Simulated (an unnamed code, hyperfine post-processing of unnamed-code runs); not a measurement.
# 7Li NMR of paramagnetic LiMnPO4, part 2 of 2

Wanted: contact shifts and dipolar anisotropies of 7Li, 31P and 17O in paramagnetic LiMnPO4 at 298 K.

DFT, r2SCAN, plane-wave PAW, default files, collinear spin, scalar-relativistic.

So far: The starting structure; All moments parallel.

### 3. Reversing single moments

Above the ordering point the moments are not free: their couplings set the Weiss constant, which scales every shift. Reversing one ion measures these couplings, and shows at once how much of each shift that ion sends.

Input file input.yaml:

```yaml
crystal:
  lattice:
    - [7.8285120121, 0.0, 0.0]
    - [0.0, 6.0219280013, 0.0]
    - [-3.9135517741, 0.0, 7.755506974]
  atoms:
    - { symbol: Mn, position: [0.8993693781, 0.4835588823, 0.1938223107], spin: -4.0 }
    - { symbol: Mn, position: [0.1006306219, 0.4835588823, 0.8061776893], spin: 4.0 }
    - { symbol: Mn, position: [0.7055454097, 0.9835593986, 0.8061936186], spin: 4.0 }
    - { symbol: Mn, position: [0.2944545903, 0.9835593986, 0.1938063814], spin: 4.0 }
    - { symbol: P, position: [0.9218821661, 0.9833250354, 0.2553104098] }
    - { symbol: P, position: [0.3334229186, 0.4833269898, 0.255296963] }
    - { symbol: P, position: [0.6665770814, 0.4833269898, 0.744703037] }
    - { symbol: P, position: [0.0781178339, 0.9833250354, 0.7446895902] }
    - { symbol: O, position: [0.7981312373, 0.4834785602, 0.6510989408] }
    - { symbol: O, position: [0.8529750433, 0.9834785072, 0.6511033177] }
    - { symbol: O, position: [0.1470249567, 0.9834785072, 0.3488966823] }
    - { symbol: O, position: [0.2018687627, 0.4834785602, 0.3489010592] }
    - { symbol: O, position: [0.8518291523, 0.7701057483, 0.3090318489] }
    - { symbol: O, position: [0.4571877531, 0.2701079031, 0.3090140052] }
    - { symbol: O, position: [0.5428122469, 0.2701079031, 0.6909859948] }
    - { symbol: O, position: [0.1481708477, 0.7701057483, 0.6909681511] }
    - { symbol: O, position: [0.8517031258, 0.1967161963, 0.3086870374] }
    - { symbol: O, position: [0.4569703531, 0.6967168271, 0.3086702803] }
    - { symbol: O, position: [0.5430296469, 0.6967168271, 0.6913297197] }
    - { symbol: O, position: [0.1482968742, 0.1967161963, 0.6913129626] }
    - { symbol: O, position: [0.8551224463, 0.9828442867, 0.0614643299] }
    - { symbol: O, position: [0.7936502037, 0.482851412, 0.9385447987] }
    - { symbol: O, position: [0.2063497963, 0.482851412, 0.0614552013] }
    - { symbol: O, position: [0.1448775537, 0.9828442867, 0.9385356701] }
    - { symbol: Li, position: [0.7361178865, 0.2334883936, 0.4721432948] }
    - { symbol: Li, position: [0.735991747, 0.7334658594, 0.4721455276] }
    - { symbol: Li, position: [0.264008253, 0.7334658594, 0.5278544724] }
    - { symbol: Li, position: [0.2638821135, 0.2334883936, 0.5278567052] }
magnetization:
  spin_polarized: true
kpoints:
  mp_grid: { grid: [3, 4, 3] }
scf:
  lower_state_search: "off"
  occupations: { method: fermi_dirac, width: 0.02 }
hamiltonian:
  xc: r2scan
output:
  efg:
    contact_densities: true
    quadrupole_moments_barn: { Mn: 0.33, O: -0.02558, Li: -0.0401 }
  forces: false
```

Command:

```sh
$ dft run input.yaml --threads 4 --pin off --max-ram 16384MiB --backend cpu --events-out ev --progress --plain --runs-dir out
```

What it wrote:

```text
[a pick of lines, long numbers rounded; other set-up, energy and force rows are left out]
[...]
atom   1  Mn V_zz =    +4.607702   η = 0.9628   by run symmetry: allowed   C_q = +36.7665 MHz
[...]
atom   2  Mn V_zz =    +4.605640   η = 0.9652   by run symmetry: allowed   C_q = +36.7501 MHz
[...]
atom   3  Mn V_zz =    +4.612832   η = 0.9618   by run symmetry: allowed   C_q = +36.8075 MHz
[...]
atom   4  Mn V_zz =    +4.609437   η = 0.9672   by run symmetry: allowed   C_q = +36.7804 MHz
[...]
atom   5  P  V_zz =    +1.111063   η = 0.2437   by run symmetry: allowed
[...]
atom   6  P  V_zz =    +1.123998   η = 0.2399   by run symmetry: allowed
[...]
atom   7  P  V_zz =    +1.108974   η = 0.2505   by run symmetry: allowed
[...]
atom   8  P  V_zz =    +1.108118   η = 0.2507   by run symmetry: allowed
[...]
atom   9  O  V_zz =    +8.928814   η = 0.3886   by run symmetry: allowed   C_q = -5.5227 MHz
[...]
atom  14  O  V_zz =    +8.966185   η = 0.5536   by run symmetry: allowed   C_q = -5.5458 MHz
[...]
atom  15  O  V_zz =    +8.955588   η = 0.5569   by run symmetry: allowed   C_q = -5.5392 MHz
[...]
atom  16  O  V_zz =    +8.969969   η = 0.5545   by run symmetry: allowed   C_q = -5.5481 MHz
[...]
atom  21  O  V_zz =    +9.909692   η = 0.0022   by run symmetry: allowed   C_q = -6.1294 MHz
[...]
atom  22  O  V_zz =    +9.897168   η = 0.0049   by run symmetry: allowed   C_q = -6.1216 MHz
[...]
atom  23  O  V_zz =    +9.916629   η = 0.0102   by run symmetry: allowed   C_q = -6.1336 MHz
[...]
atom  24  O  V_zz =    +9.926587   η = 0.0057   by run symmetry: allowed   C_q = -6.1398 MHz
[...]
atom  25  Li V_zz =    +0.194912   η = 0.1794   by run symmetry: allowed   C_q = -0.1890 MHz
[...]
atom  26  Li V_zz =    +0.194905   η = 0.1794   by run symmetry: allowed   C_q = -0.1890 MHz
[...]
atom  27  Li V_zz =    +0.194973   η = 0.1799   by run symmetry: allowed   C_q = -0.1890 MHz
[...]
atom  28  Li V_zz =    +0.194979   η = 0.1799   by run symmetry: allowed   C_q = -0.1891 MHz
[...]
```

It took 3.9 min on 4 threads of Arm Neoverse V1, shared host; peak memory 3.1 GiB.

The parallel state has -28594.9991 eV at zero smearing. Each flip reverses one ion with all its periodic images. It gives an energy and, by half the change of the contact field, the share of that set of ions in each shift at 298 K (ppm; atoms of one site can get unlike shares):

| atom reversed | energy (eV) | change (meV) | Li | P | O(1) | O(2) | O(3) |
| --- | --- | --- | --- | --- | --- | --- | --- |
| Mn1 | -28595.0169 | -17.8 | 28 / 29 / 32 | 1.6 / 3790 / 7750 / 8060 | 196 / 210 / 905 / 18300 | -58 to 16800, 8 values | -32 / 355 / 921 / 17100 |
| Mn3 | -28595.0169 | -17.8 | 28 / 29 / 32 | 1.6 / 3790 / 7750 / 8050 | 196 / 210 / 905 / 18300 | -58 to 16800, 8 values | -32 / 354 / 921 / 17100 |

In mean-field theory Θ = ΔE (S + 1) / (6 S k_B), as a plain mean over the flips, not weighted by how often each ion occurs: Θ = -48 K. Couplings between an ion and its own images are missing, but in this cell they lie beyond the nearest magnetic neighbours. Θ = 0 is used for the shifts.

### 4. The ladder of functionals

Spin transfer to the ligands hangs on how far the functional delocalises the open shell, so other levels show how much the fields depend on it.

Contact fields (T) with all moments parallel; times on 4 threads of Arm Neoverse V1, shared host. Each level takes the cutoff that its files ask for.

| level | moment (μB) | time | Li | P | O(1) | O(2) | O(3) |
| --- | --- | --- | --- | --- | --- | --- | --- |
| r2SCAN | 20.00 | 3.2 min | 0.0230 | 3.72 | 3.73 | 3.38 | 3.49 |
| r2SCAN +U Mn 2 eV | 20.00 | 2.9 min | 0.0203 | 3.42 | 3.29 | 2.94 | 2.88 |
| LDA +U Mn 3 eV | 20.00 | 88 s | 0.0281 | 3.19 | 2.45 | 1.94 | 1.42 |

### 5. Scaling to the paramagnet

The shift is δ = B · g μB (S + 1) / (3 k_B (T − Θ)) with g = 2; at 298 K and Θ = 0 K one tesla gives 5260 ppm. The anisotropy is a sum over point dipoles on the Mn ions, scaled alike; on atoms bound to Mn, spin in their own p shell adds an anisotropy that this leaves out.

| site | nucleus | δ_iso (ppm) | with the calculated Θ | reduced anisotropy (ppm) | asymmetry |
| --- | --- | --- | --- | --- | --- |
| Li | 7Li | 121 | 104 | -1860 | 0.31 |
| P | 31P | 19600 | 16900 | 1680 | 0.66 |
| O(1) | 17O | 19600 | 16900 | 3860 | 0.12 |
| O(2) | 17O | 17800 | 15300 | 4630 | 0.18 |
| O(3) | 17O | 18300 | 15800 | 4390 | 0.37 |

The reduced anisotropy is δ_zz − δ_iso, with zz the principal value farthest from δ_iso. The Weiss constant adds its own doubt: exchange couplings from semilocal functionals can miss even their sign, and a Θ lower by 100 K would lower every shift by 25 %.

7Li MAS at 9.4 T (155.6 MHz), 60 kHz, 298 K; contact and dipolar shift alone, no orbital or quadrupolar part; lines under 1.5 % of the strongest are left out. NMR lines, with heights relative to the strongest:

| position (ppm) | label | intensity |
| --- | --- | --- |
| -2193.4 | Li -6 | 2.2 |
| -1807.7 | Li -5 | 7.6 |
| -1421.9 | Li -4 | 21 |
| -1036.2 | Li -3 | 37 |
| -650.5 | Li -2 | 53 |
| -264.8 | Li -1 | 20 |
| 120.9 | Li centre | 56 |
| 506.7 | Li +1 | 100 |
| 892.4 | Li +2 | 87 |
| 1278.1 | Li +3 | 25 |
| 1663.8 | Li +4 | 6.0 |

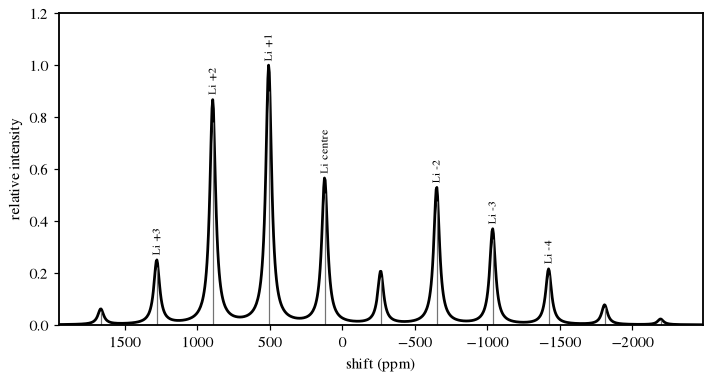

The NMR spectrum, broadened with Lorentzians of width 48 ppm; bars mark the lines.

31P MAS at 9.4 T (162.2 MHz), 60 kHz, 298 K; contact and dipolar shift alone, no orbital or quadrupolar part; lines under 1.5 % of the strongest are left out. Lines of the NMR spectrum (strongest = 100):

| position (ppm) | label | intensity |
| --- | --- | --- |
| 17738.2 | P -5 | 2.7 |
| 18108.2 | P -4 | 12 |
| 18478.2 | P -3 | 35 |
| 18848.2 | P -2 | 75 |
| 19218.2 | P -1 | 100 |
| 19588.2 | P centre | 72 |
| 19958.2 | P +1 | 50 |
| 20328.2 | P +2 | 54 |
| 20698.2 | P +3 | 45 |
| 21068.2 | P +4 | 20 |
| 21438.2 | P +5 | 6.8 |
| 21808.2 | P +6 | 1.7 |

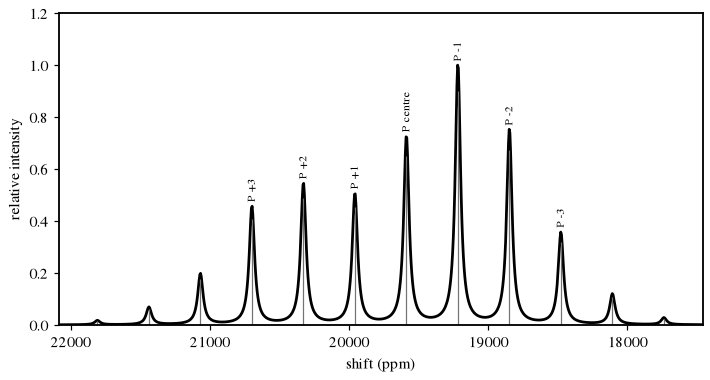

The NMR spectrum, broadened with Lorentzians of width 46 ppm; bars mark the lines.

### 6. Results

```
spin of Mn                                   : 2.50
Weiss constant, mean field (rough, not used) : -48 K
7Li contact shift at 298 K, Θ = 0 K          : 121 ppm
31P contact shift at 298 K, Θ = 0 K          : 19600 ppm
17O contact shift at 298 K, Θ = 0 K          : 19600, 17800, 18300 ppm
```

**Reading.** At 298 K the Mn moments shift 7Li on Li by 121 ppm, 31P on P by 19600 ppm, 17O on O(1) by 19600 ppm, 17O on O(2) by 17800 ppm and 17O on O(3) by 18300 ppm, scaled with a pure Curie law. No measured Weiss constant is at hand, and the one from single flips is too rough to scale with, so the shifts are given for a pure Curie law; each 30 K of Θ would move them by about 10 %. The calculated Θ of -48 K would multiply them by 0.86. Over the levels shown that keep the moment, the field at Li runs from 0.0203 T (r2SCAN +U Mn 2 eV) to 0.0281 T (LDA +U Mn 3 eV). All this holds only well above the ordering temperature and the strongest exchange, neither of which is computed. The orbital (chemical) shift and the pseudocontact shift from g anisotropy are not included. For anions bound to the magnetic ion the point-dipole anisotropy lacks the spin in their own p orbitals, and their lines are broad and relax fast. The dipole sum is for a spherical crystallite; bulk susceptibility, which broadens real lines, and quadrupolar couplings are left out.

[Logs are printed without paths, hosts, clocks, repeated set-up lines and the standing remarks that a program may print on its own settings, such as how far it seeks lower states.]

[Hosts, paths, dates, database ids (printed as entryN), source tags and the programs' standing remarks are cut or masked in the printed files.]
